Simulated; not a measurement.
# Ta: response to strain

Ta is deformed so: equal xx and yy strain of +1 %. What stress and forces result, by LAPW, PAW and all-electron datasets made for the crystal?

Method: DFT PBE, scalar-relativistic.

**1. The system as given**

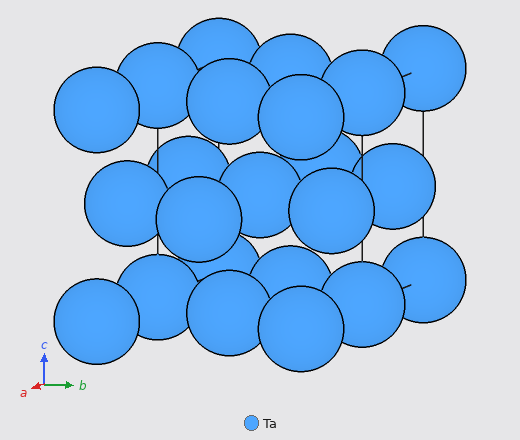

Start, viewed slightly off an axis; tantalum blue. 2×1×1 cells are drawn. Atoms on the faces are drawn again on the opposite ones. The cell drawn here is the conventional one.

Coordinates:

```cif
data_structure
_symmetry_space_group_name_H-M 'Fm-3m'
_symmetry_Int_Tables_number 225
_cell_length_a 4.2200
_cell_length_b 4.2200
_cell_length_c 4.2200
_cell_angle_alpha 90.000
_cell_angle_beta 90.000
_cell_angle_gamma 90.000
_cell_volume 75.15
loop_
_atom_site_label
_atom_site_type_symbol
_atom_site_symmetry_multiplicity
_atom_site_Wyckoff_symbol
_atom_site_fract_x
_atom_site_fract_y
_atom_site_fract_z
_atom_site_occupancy
Ta1 Ta 4 a 0.00000 0.00000 0.00000 1
```

The file gives the conventional cell by its symmetry; the runs use the cell typed in the input.

**2. After the deformation**

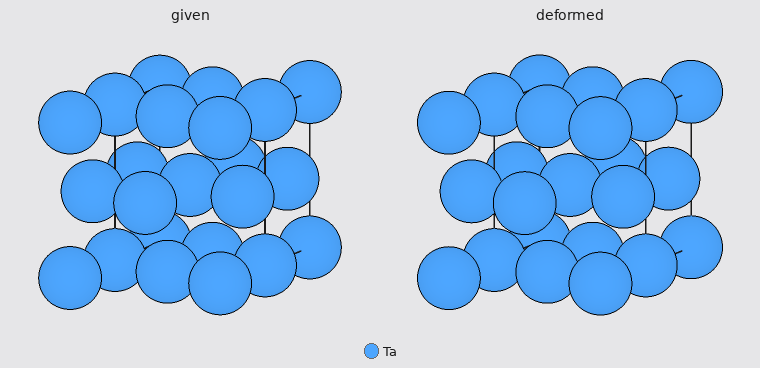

Given and deformed, at one scale.

Space group Fm-3m before, I4/mmm after.

**3. All-electron LAPW**

input.yaml

```yaml
crystal:
  lattice:
    - [0.0, 2.1311, 2.11]
    - [2.1311, 0.0, 2.11]
    - [2.1311, 2.1311, 0.0]
  atoms:
    - { symbol: Ta, position: [0.0, 0.0, 0.0] }
kpoints:
  mp_grid: { grid: [15, 15, 15] }
  band_path:
    path:
      - [0.0, 0.0, 0.0]
      - [0.0, 0.5, 0.5]
      - [0.25, 0.75, 0.5]
      - [0.0, 0.5, 0.0]
      - [0.0, 0.0, 0.0]
      - [0.5, 0.5, 0.0]
      - [0.3775125, 0.6224875, 0.0]
      - [-0.3775125, 0.3775125, 0.0]
      - [0.0, 0.0, 0.0]
    npoints: 5
scf:
  occupations: { method: fermi_dirac, width: 0.08 }
hamiltonian:
  xc: pbe
  pseudopotentials: { kind: all_electron, lapw: { basis_error: 0.0005 } }
output:
  forces: true
  stress: true
  eigenvalues: true
```

Run with:

```console
$ dft run input.yaml --threads 1 --pin off --max-ram 3072MiB --backend cpu --events-out ev --progress --plain --runs-dir out
```

Standard output, shortened:

```text
LAPW: plane waves up to 8.101 Å⁻¹, error target 5.0e-4 eV per atom; small_component_spin mean_spin; Ta in spheres of 1.499 Å, 37 of its electrons in bands, Dirac shells []
[...]
Pseudopotentials: kind: all_electron
Pseudopotential: Ta, LAPW, valence charge 37, Koelling and Harmon's equation, gaussian nucleus
Functional definition: PBE
[...]
Crystal: 1 atoms, lattice volume = 19.165 Å³
Basis set: ecut = 250.04060989383757 eV, 169 PW (Γ), exchange–correlation at level 2
Bands: 23, of which v1, the nominal top of the filled ones, is band 19 counted from 1 (18 counted from 0)
Symmetry: 16 space group operations
Space group: I4/mmm (ITA 139), of the structure as read, at distance tolerance 2.7e-5 Å
k-points: 288 of 3375
[...]
SCF iter   1: F=—  HF=-424569.037120 eV  |F-HF|=—  |Δ(HF+E_count)|=         —  Δρ=2.73e-2  dr2=8.66e-2  ethr=2.33e-4  ⟨swp⟩=3.0  Hψ=41866  notcnv=0
[...]
the basis was enlarged: its passes take 451.0 KiB over the memory plan, 1 of 1 planned eigensolver slots
[...]
SCF iter   8: F=-424568.873363 eV  HF=-424568.873363 eV  |F-HF|=3.02e-8  |Δ(HF+E_count)|=   2.51e-7  Δρ=2.14e-5  dr2=8.78e-8  ethr=5.12e-9  ⟨swp⟩=2.0  Hψ=19585  notcnv=0
[...]
NSCF: frozen V_eff on 41 k-points
SCF converged after 8 iterations
Free energy (F): -424568.873363 eV
[...]
E sigma→0 (E₀):  -424568.859002 eV
Entropy (-TS):   -0.028723 eV (-28.723 meV/atom)
Fermi energy:    23.512724 eV
[...]
--- Forces (eV/Å), atoms counted from 1 ---
  atom   1  Ta     0.00000000     0.00000000    -0.00000000
[...]
--- Stress (GPa, compression-positive) ---
       -2.658430       0.000000      -0.000000
        0.000000      -2.658430       0.000000
       -0.000000       0.000000      -3.943443
  P = ⅓ Tr σ = -3.0868 GPa (-30.868 kbar)
--- Band table (eV; the first three rows and the last of 288) ---
  k-point 0: bands = ["-193.0246", "-193.0217", "-193.0027", "-193.0027", "-193.0027", "-44.1156", "-10.1425", "-10.1424", "-10.1424", "4.0883", "4.0891", "4.0891", "4.0930", "4.1465", "4.1465", "4.1488", "15.4846", "23.9237", "23.9237", "24.0499", "26.7950", "26.9704", "35.5833"]
[...]
```

It took 35 s on 1 thread of Arm Neoverse V1, shared host; peak memory 0.5 GiB.

In short: pressure -3.09 GPa; no gap.

**4. PAW with frozen cores**

input.yaml

```yaml
crystal:
  lattice:
    - [0.0, 2.1311, 2.11]
    - [2.1311, 0.0, 2.11]
    - [2.1311, 2.1311, 0.0]
  atoms:
    - { symbol: Ta, position: [0.0, 0.0, 0.0] }
kpoints:
  mp_grid: { grid: [15, 15, 15] }
scf:
  occupations: { method: fermi_dirac, width: 0.08 }
hamiltonian:
  xc: pbe
  pseudopotentials: { kind: paw }
output:
  forces: true
  stress: true
  eigenvalues: true
  efg: { contact_densities: true }
  write_density: true
  write_potential: true
  elf: true
  volumetric_format: npy
```

Run with:

```console
$ dft run input.yaml --threads 1 --pin off --max-ram 3072MiB --backend cpu --events-out ev --progress --plain --runs-dir out
```

Standard output, shortened:

```text
Ta: output.efg is read without spin–orbit coupling, which moves field gradients at and beside such atoms by some per cent and up to a factor of two; PAW files take it under magnetization.noncollinear and magnetization.spin_orbit
[...]
Pseudopotentials: kind: paw
Pseudopotential: Ta, paw, valence charge 13, recommended cutoff 420 eV (normal)
Functional definition: PBE
[...]
Crystal: 1 atoms, lattice volume = 19.165 Å³
Basis set: ecut = 420 eV, 339 PW (Γ), exchange–correlation on 48×48×48 points (8 copies of the dense FFT grid, shifted against one another)
Bands: 11, of which v1, the nominal top of the filled ones, is band 7 counted from 1 (6 counted from 0)
Symmetry: 16 space group operations
Space group: I4/mmm (ITA 139), of the structure as read, at distance tolerance 2.7e-5 Å
k-points: 288 of 3375
[...]
SCF converged after 6 iterations
Free energy (F): -9932.019229 eV
[...]
E sigma→0 (E₀):  -9932.004886 eV
Entropy (-TS):   -0.028686 eV (-28.686 meV/atom)
Fermi energy:    17.719998 eV
[...]
--- Forces (eV/Å), atoms counted from 1 ---
  atom   1  Ta     0.00000000    -0.00000000     0.00000000
[...]
--- Stress (GPa, compression-positive) ---
       -2.701873      -0.000000      -0.000000
       -0.000000      -2.701873       0.000000
       -0.000000       0.000000      -3.979113
  P = ⅓ Tr σ = -3.1276 GPa (-31.276 kbar)
--- PAW observables at the nuclei: V_zz in 10²¹ V/m², potentials from the cell's mean, atoms counted from 1 ---
  atom   1  Ta V_zz =    +1.431394   η = 0.0000   by run symmetry: allowed
            electrostatic potential = -14499.729941 V   contact ρ = 8154563.344026 e/Å³
--- Band table (eV; the first three rows and the last of 288) ---
  k-point 0: bands = ["-49.9019", "-15.9280", "-15.9278", "-15.9278", "9.6951", "18.1339", "18.1339", "18.2602", "21.0059", "21.1811", "29.8178"]
[...]
```

Run time: 6 s. Hardware: 1 thread of Arm Neoverse V1, shared host; peak memory 0.4 GiB.

In short: pressure -3.13 GPa; no gap; Vzz Ta 1.43 (η = 0.00) (10²¹ V/m²).

The fields are shown in the conventional cell of this run's space group, carried over from its grid by interpolation.

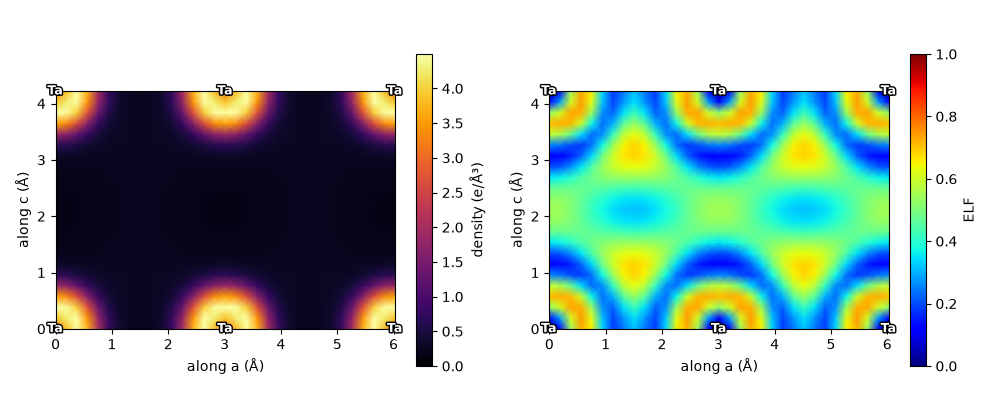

Density (left) and ELF (right) in a lattice plane of the grid's cell (edges 3.01 and 4.22 Å, at 0.000 of the third edge), which holds Ta. Only atoms in the plane are labelled. Both are smooth fields of the valence electrons: close to the nuclei they are not physical.

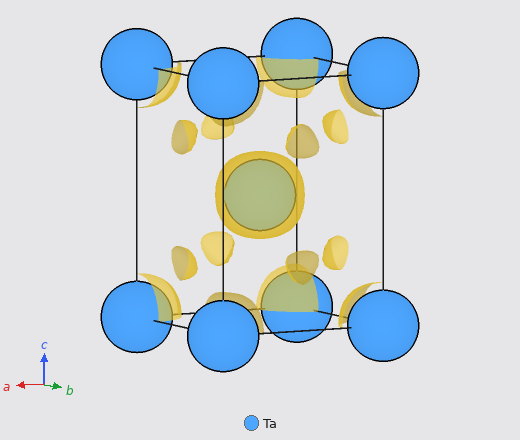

Surface of ELF = 0.63, drawn in one cell.

Maxima of ELF outside the ion cores: 0.69 between the atoms, 1.8 Å from Ta.

**5. All-electron PAW on datasets made for the crystal**

input.yaml, as its differences from that of step 4:

```diff
@@ -13,3 +13,3 @@
   xc: pbe
-  pseudopotentials: { kind: paw }
+  pseudopotentials: { kind: all_electron, datasets: crystal }
 output:
@@ -19,5 +19 @@
   efg: { contact_densities: true }
-  write_density: true
-  write_potential: true
-  elf: true
-  volumetric_format: npy
```

Run with:

```console
$ dft run input.yaml --threads 1 --pin off --max-ram 3072MiB --backend cpu --events-out ev --progress --plain --runs-dir out
```

Standard output, shortened:

```text
[...]
Ta: output.efg is read without spin–orbit coupling, which moves field gradients at and beside such atoms by some per cent and up to a factor of two; PAW files take it under magnetization.noncollinear and magnetization.spin_orbit
[...]
Pseudopotentials: kind: all_electron
Pseudopotential: Ta, paw, valence charge 27, recommended cutoff 240 eV (normal), Koelling and Harmon's equation, gaussian nucleus
Functional definition: PBE
[...]
Crystal: 1 atoms, lattice volume = 19.165 Å³
Basis set: ecut = 240 eV, 169 PW (Γ), exchange–correlation on 32×32×32 points (8 copies of the dense FFT grid, shifted against one another)
Bands: 11, of which v1, the nominal top of the filled ones, is band 7 counted from 1 (6 counted from 0)
Symmetry: 16 space group operations
Space group: I4/mmm (ITA 139), of the structure as read, at distance tolerance 2.7e-5 Å
k-points: 288 of 3375
[...]
Fermi energy:    23.512716 eV
[...]
  The terms above E_closure are by the made datasets' own strengths, without shells solved beside the bands.
--- Forces (eV/Å), atoms counted from 1 ---
  atom   1  Ta     0.00000000     0.00000000     0.00000000
[...]
--- Stress (GPa, compression-positive) ---
       -2.658940      -0.000000      -0.000000
       -0.000000      -2.658940       0.000000
       -0.000000       0.000000      -3.943998
  P = ⅓ Tr σ = -3.0873 GPa (-30.873 kbar)
  It holds what live shells' own plane waves past their cutoff add
--- PAW observables at the nuclei: V_zz in 10²¹ V/m², potentials from the cell's mean, atoms counted from 1 ---
  atom   1  Ta V_zz =    +1.371871   η = 0.0000   by run symmetry: allowed
            electrostatic potential = -14499.699765 V   contact ρ = 8150704.037439 e/Å³
--- Band table (eV; the first three rows and the last of 288) ---
  k-point 0: bands = ["-44.1156", "-10.1424", "-10.1424", "-10.1424", "15.4847", "23.9237", "23.9237", "24.0499", "26.7950"]
[...]
```

Wall time 26 s (1 thread of Arm Neoverse V1, shared host); peak memory 0.68 GiB.

Read from it: pressure -3.09 GPa; no gap; Vzz Ta 1.37 (η = 0.00) (10²¹ V/m²).

**6. Stress and forces compared**

Stress (GPa, compression positive):

```csv
method,xx,yy,zz,yz,xz,xy
LAPW,-2.66,-2.66,-3.94,0.00,0.00,0.00
PAW,-2.70,-2.70,-3.98,0.00,0.00,0.00
crystal datasets,-2.66,-2.66,-3.94,0.00,0.00,0.00
```

```
          method  pressure (GPa)  Vzz Ta (10²¹ V/m²)  SCF cycles, all passes
            LAPW           -3.09                   –                       8
             PAW           -3.13                1.43                       6
crystal datasets           -3.09                1.37                       7
```

**7. Results**

| quantity | value |
| --- | --- |
| pressure | LAPW -3.09, PAW -3.13, crystal datasets -3.09 GPa |
| largest shear or deviatoric stress (LAPW) | 0.86 GPa |

The largest part of the stress beyond the pressure is 0.86 GPa in size, in the zz component. No run of the undeformed cell stands beside it, so the pressure holds what the given cell had before the change. PAW: stress within 0.04 GPa of LAPW. Crystal datasets: stress within 0.01 GPa of LAPW. Spin-orbit coupling is left out, though the cell holds Ta; in elements this heavy it can shift bands and gaps by tenths of an eV.
